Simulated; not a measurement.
# C₁₀H₁₁FOZr: a spread of methods and bases

Aim: run C₁₀H₁₁FOZr under a spread of inputs, and see what each costs and gives.

The runs use an electronic-structure code, Gaussian basis; the settings change from run to run.

## (1) The molecule

The geometry comes from an earlier relaxation with PBE0-D4 in a triple-zeta def2 set; it is a stationary point, not always the lowest conformer. Zr takes a core potential in def2 sets; no spin-orbit term is included.

SMILES `[OH][Zr]12345678([F])([C@H]9[C@@H]1[C@@H]2[C@@H]3[C@H]94)[C@H]1[C@@H]5[C@@H]6[C@@H]7[C@H]18`, 24 atoms, charge 0, spin multiplicity 1.

Atoms are counted from 1 here; the program's logs count them from 0.

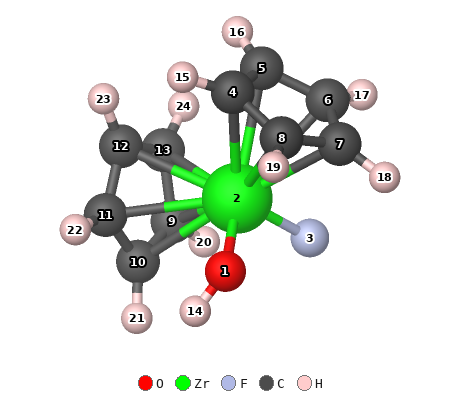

The geometry (oxygen red, zirconium green, fluorine light blue, carbon dark grey, hydrogen pink); atoms are numbered from 1 in the order of the file.

As a file:

```csv
atom,x (Å),y (Å),z (Å)
O1,0.27684,-2.12572,-1.03071
Zr2,0.15032,-0.57642,0.19603
F3,0.65946,-1.35380,1.90939
C4,-2.00952,0.39476,-0.69977
C5,-1.80964,0.99262,0.57023
C6,-1.93115,-0.01195,1.54517
C7,-2.20802,-1.23048,0.88517
C8,-2.27512,-0.97259,-0.49568
C9,2.36952,0.57918,0.71903
C10,2.56361,-0.10638,-0.49261
C11,1.74396,0.49876,-1.47449
C12,1.03419,1.54478,-0.86201
C13,1.41093,1.58688,0.50414
H14,1.06411,-2.41779,-1.48795
H15,-1.98513,0.90095,-1.65369
H16,-1.60244,2.03614,0.75486
H17,-1.78970,0.11157,2.60855
H18,-2.31248,-2.19574,1.35764
H19,-2.41988,-1.71054,-1.26905
H20,2.81678,0.32474,1.66756
H21,3.22045,-0.95098,-0.64180
H22,1.65993,0.19754,-2.50828
H23,0.32962,2.20323,-1.34694
H24,1.04333,2.28127,1.24523
```

## (2) PBE-QIDH/def2-SVPD

Set apart from the defaults: unrestricted orbitals.

Input file in.yaml:

```yaml
crystal:
  periodic: [false, false, false]
  atoms:
    - {symbol: O, position_ang: [0.276842, -2.125719, -1.030710]}
    - {symbol: Zr, position_ang: [0.150321, -0.576424, 0.196035]}
    - {symbol: F, position_ang: [0.659457, -1.353799, 1.909386]}
    - {symbol: C, position_ang: [-2.009520, 0.394756, -0.699772]}
    - {symbol: C, position_ang: [-1.809640, 0.992615, 0.570231]}
    - {symbol: C, position_ang: [-1.931149, -0.011950, 1.545172]}
    - {symbol: C, position_ang: [-2.208019, -1.230483, 0.885166]}
    - {symbol: C, position_ang: [-2.275118, -0.972589, -0.495678]}
    - {symbol: C, position_ang: [2.369524, 0.579179, 0.719032]}
    - {symbol: C, position_ang: [2.563615, -0.106379, -0.492609]}
    - {symbol: C, position_ang: [1.743961, 0.498756, -1.474488]}
    - {symbol: C, position_ang: [1.034191, 1.544784, -0.862012]}
    - {symbol: C, position_ang: [1.410934, 1.586879, 0.504137]}
    - {symbol: H, position_ang: [1.064113, -2.417794, -1.487954]}
    - {symbol: H, position_ang: [-1.985130, 0.900948, -1.653692]}
    - {symbol: H, position_ang: [-1.602440, 2.036136, 0.754856]}
    - {symbol: H, position_ang: [-1.789702, 0.111569, 2.608550]}
    - {symbol: H, position_ang: [-2.312482, -2.195743, 1.357638]}
    - {symbol: H, position_ang: [-2.419882, -1.710545, -1.269054]}
    - {symbol: H, position_ang: [2.816783, 0.324742, 1.667559]}
    - {symbol: H, position_ang: [3.220447, -0.950984, -0.641797]}
    - {symbol: H, position_ang: [1.659931, 0.197540, -2.508277]}
    - {symbol: H, position_ang: [0.329624, 2.203234, -1.346942]}
    - {symbol: H, position_ang: [1.043328, 2.281269, 1.245231]}
basis:
  gaussian: {orbitals: def2-SVPD}
magnetization: {spin_polarized: true, initial_magnetization: 0}
hamiltonian: {xc: {name: PBE-QIDH}}
```

Started as:

```bash
$ dft run in.yaml --threads 11 --pin off --events-out ev --progress --plain --max-ram 174080MiB --backend cuda --devices 0, --max-vram 75GiB
```

The log of the run:

```text
Functional definition: PBE-QIDH
  name "PBE-QIDH"
  cite "Brémond, Sancho-García, Pérez-Jiménez & Adamo, J. Chem. Phys. 141, 031101 (2014) doi:10.1063/1.4890314"
  cite "Perdew, Burke & Ernzerhof, Phys. Rev. Lett. 77, 3865 (1996) doi:10.1103/PhysRevLett.77.3865"
  parameter a = 3^(-1/3)
  parameter c = 1/3
  exchange = (1 - a)*pbe_x + a*exact_x
  correlation = (1 - c)*pbe_c + c*(mp2_os + mp2_ss)
3650 factors; integrals over basis functions are off by at most 1.0e-3 eV
mean field evaluation 1: about -16530.1262 eV, gradient 5.2e1 eV
mean field evaluation 2: about -16530.2706 eV, gradient 5.2e1 eV
mean field evaluation 4: about -16541.7205 eV, gradient 7.8e0 eV
mean field evaluation 8: about -16542.0077 eV, gradient 4.0e-1 eV
mean field evaluation 16: about -16542.0086 eV, gradient 5.6e-4 eV
mean field -16542.00861573 eV, -607.9076040519 hartree, gradient 7.7e-6 eV, S^2 0.000000; 0 other end points of the search recorded, 0 dependent functions left out
12 core orbitals not correlated: weight in the atoms' cores, before any rotation towards them, 1.000 or more for the frozen orbitals, at most 0.000 for the correlated occupied ones
reference -16542.00864354 eV, -607.9076050741 hartree; 38, 38 occupied and 318, 318 virtual orbitals, 3650 factors
second order -65.13268349 eV of doubles, -0.00000000 eV of singles
Total energy: -16563.71953804 eV, -608.7054657307 hartree
```

Run time: 6.5 s. Hardware: 1 × H100 with 11 threads of AMD EPYC 7R13, shared host; peak host memory 2.6 GiB.

⟨S²⟩ 0.000.

## (3) SVWN5/cc-pVTZ-DK

in.yaml, as its differences from that of step 2:

```diff
@@ -28,4 +28,3 @@
 basis:
-  gaussian: {orbitals: def2-SVPD}
-magnetization: {spin_polarized: true, initial_magnetization: 0}
-hamiltonian: {xc: {name: PBE-QIDH}}
+  gaussian: {orbitals: cc-pVTZ-DK}
+hamiltonian: {xc: {name: SVWN5}}
```

Launched as before.

The log of the run:

```text
Functional definition: SVWN5
  name "SVWN5"
  cite "Dirac, Proc. Camb. Phil. Soc. 26, 376 (1930) doi:10.1017/S0305004100016108"
  cite "Slater, Phys. Rev. 81, 385 (1951) doi:10.1103/PhysRev.81.385"
  cite "Vosko, Wilk & Nusair, Can. J. Phys. 58, 1200 (1980) doi:10.1139/p80-159"
  exchange = slater_x
  correlation = vwn5_c
3163 factors; their error is unknown
mean field evaluation 1: about -112962.4035 eV, gradient 1.3e2 eV
mean field evaluation 2: about -112776.1409 eV, gradient 3.2e2 eV
mean field evaluation 4: about -112996.5696 eV, gradient 4.2e1 eV
mean field evaluation 8: about -113000.1421 eV, gradient 1.3e0 eV
mean field evaluation 16: about -113000.0778 eV, gradient 3.4e-2 eV
mean field -113000.07780459 eV, -4152.6762651149 hartree, gradient 1.5e-5 eV, S^2 0.000000; 0 other end points of the search recorded, 0 dependent functions left out
reference -113000.07788689 eV, -4152.6762681393 hartree; 64, 64 occupied and 527, 527 virtual orbitals, 3163 factors
Total energy: -113000.07788689 eV, -4152.6762681393 hartree
Relativity: scalar
```

Wall time 7 s (1 × H100 with 11 threads of AMD EPYC 7R13, shared host); peak host memory 1.2 GiB.

## (4) HF/ANO-RCC-VTZP

Set apart from the defaults: charge +1, multiplicity 2, finite nuclei, the search for lower states set to light.

in.yaml, as its differences from that of step 3:

```diff
@@ -28,3 +28,7 @@
 basis:
-  gaussian: {orbitals: cc-pVTZ-DK}
-hamiltonian: {xc: {name: SVWN5}}
+  gaussian: {orbitals: ANO-RCC-VTZP, nuclear_model: gaussian}
+total_charge: 1
+magnetization: {spin_polarized: true, initial_magnetization: 1}
+hamiltonian: {xc: {name: HF}}
+scf: {lower_state_search: light}
+output: {forces: true}
```

Launched as before.

The log of the run, cut to the lines that bear on the results:

```text
Functional definition: HF
  name "HF"
  cite "Fock, Z. Phys. 61, 126 (1930) doi:10.1007/BF01340294"
  parent pbe
[...]
5022 factors; their error is unknown
[...]
mean field -113090.12567587 eV, -4155.9854633477 hartree, gradient 1.2e-5 eV, S^2 0.880318; 7 other end points of the search recorded, 0 dependent functions left out
[...]
reference -113090.12567587 eV, -4155.9854633477 hartree; 64, 63 occupied and 518, 519 virtual orbitals, 5022 factors
Total energy: -113090.12567587 eV, -4155.9854633477 hartree
Relativity: scalar
Atom 0 at     0.276842    -2.125719    -1.030710 Å, force     0.633863     0.509185     0.261655 eV/Å
Atom 1 at     0.150321    -0.576424     0.196035 Å, force     3.962058    -1.704765    -0.218548 eV/Å
Atom 2 at     0.659457    -1.353799     1.909386 Å, force    -0.472390     0.174955    -0.522642 eV/Å
[...]
Atom 14 at    -1.985130     0.900948    -1.653692 Å, force    -0.082485    -0.246837     0.403368 eV/Å
Atom 15 at    -1.602440     2.036136     0.754856 Å, force    -0.220668    -0.391455    -0.057876 eV/Å
Atom 16 at    -1.789702     0.111569     2.608550 Å, force    -0.104491    -0.086204    -0.429059 eV/Å
Atom 17 at    -2.312482    -2.195743     1.357638 Å, force    -0.038641     0.340469    -0.146741 eV/Å
Atom 18 at    -2.419882    -1.710545    -1.269054 Å, force    -0.095529     0.289016     0.289910 eV/Å
Atom 19 at     2.816783     0.324742     1.667559 Å, force    -0.126719     0.137734    -0.387920 eV/Å
Atom 20 at     3.220447    -0.950984    -0.641797 Å, force    -0.214151     0.355873     0.046772 eV/Å
Atom 21 at     1.659931     0.197540    -2.508277 Å, force     0.090191     0.155636     0.384587 eV/Å
Atom 22 at     0.329624     2.203234    -1.346942 Å, force     0.399632    -0.124431     0.110963 eV/Å
Atom 23 at     1.043328     2.281269     1.245231 Å, force     0.268059    -0.157701    -0.276083 eV/Å
Dipole moment:    -0.973385     0.548734    -0.327671 e Å
```

Run time: 45 s. Hardware: 1 × H100 with 11 threads of AMD EPYC 7R13, shared host; peak host memory 2.9 GiB.

Largest force 4.319 eV/Å, ⟨S²⟩ 0.880. The spin excess of 0.13 shows a contaminated determinant.

## (5) B97M-V/def2-mTZVP

Options: charge -1, multiplicity 2.

in.yaml, as its differences from that of step 4:

```diff
@@ -28,7 +28,6 @@
 basis:
-  gaussian: {orbitals: ANO-RCC-VTZP, nuclear_model: gaussian}
-total_charge: 1
+  gaussian: {orbitals: def2-mTZVP}
+total_charge: -1
 magnetization: {spin_polarized: true, initial_magnetization: 1}
-hamiltonian: {xc: {name: HF}}
-scf: {lower_state_search: light}
+hamiltonian: {xc: {name: B97M-V}}
 output: {forces: true}
```

Same command.

The log of the run, cut to the lines that bear on the results:

```text
Functional definition: B97M-V
  name "B97M-V"
  cite "Mardirossian & Head-Gordon, J. Chem. Phys. 142, 074111 (2015) doi:10.1063/1.4907719"
  cite "Becke, J. Chem. Phys. 107, 8554 (1997) doi:10.1063/1.475007"
  cite "Vydrov & Van Voorhis, J. Chem. Phys. 133, 244103 (2010) doi:10.1063/1.3521275"
  # Of w^i u^j: cxij and so on, Table III.
[...]
  gx(w, u) = cx00 + cx01*u + cx02*u^2 + (cx10 + cx11*u)*w
  gss(w, u) = css00 + css02*u^2 + css10*w + (css32*w^3 + css42*w^4)*u^2
  gos(w, u) = cos00 + cos01*u + cos03*u^3 + cos10*w + cos32*w^3*u^2
[...]
      + integral(e_c_pw_mod_opposite_spin*gos(b97_w_opposite, b97_u_opposite)) + vv10(b, c)
2940 factors; their error is unknown
[...]
mean field -16602.29882106 eV, -610.1232282316 hartree, gradient 8.3e-6 eV, S^2 0.751175; 10 other end points of the search recorded, 0 dependent functions left out
[...]
Atom 14 at    -1.985130     0.900948    -1.653692 Å, force     0.106879    -0.039994     0.028329 eV/Å
Atom 15 at    -1.602440     2.036136     0.754856 Å, force     0.092562    -0.033810    -0.012187 eV/Å
Atom 16 at    -1.789702     0.111569     2.608550 Å, force     0.071530     0.006196    -0.106163 eV/Å
Atom 17 at    -2.312482    -2.195743     1.357638 Å, force     0.016274     0.068556    -0.039568 eV/Å
Atom 18 at    -2.419882    -1.710545    -1.269054 Å, force     0.112406     0.068977     0.044854 eV/Å
Atom 19 at     2.816783     0.324742     1.667559 Å, force    -0.058424    -0.039174    -0.013983 eV/Å
Atom 20 at     3.220447    -0.950984    -0.641797 Å, force    -0.009728    -0.079268    -0.015157 eV/Å
Atom 21 at     1.659931     0.197540    -2.508277 Å, force    -0.078015    -0.059452     0.074446 eV/Å
Atom 22 at     0.329624     2.203234    -1.346942 Å, force    -0.067530     0.053216    -0.047498 eV/Å
Atom 23 at     1.043328     2.281269     1.245231 Å, force    -0.047378    -0.052396     0.014855 eV/Å
Dipole moment:    -0.535890     0.170794     0.218858 e Å
```

Wall time 21 s (1 × H100 with 11 threads of AMD EPYC 7R13, shared host); peak host memory 1.6 GiB.

Largest force 1.482 eV/Å, ⟨S²⟩ 0.751.

[end of part 1 of 2]
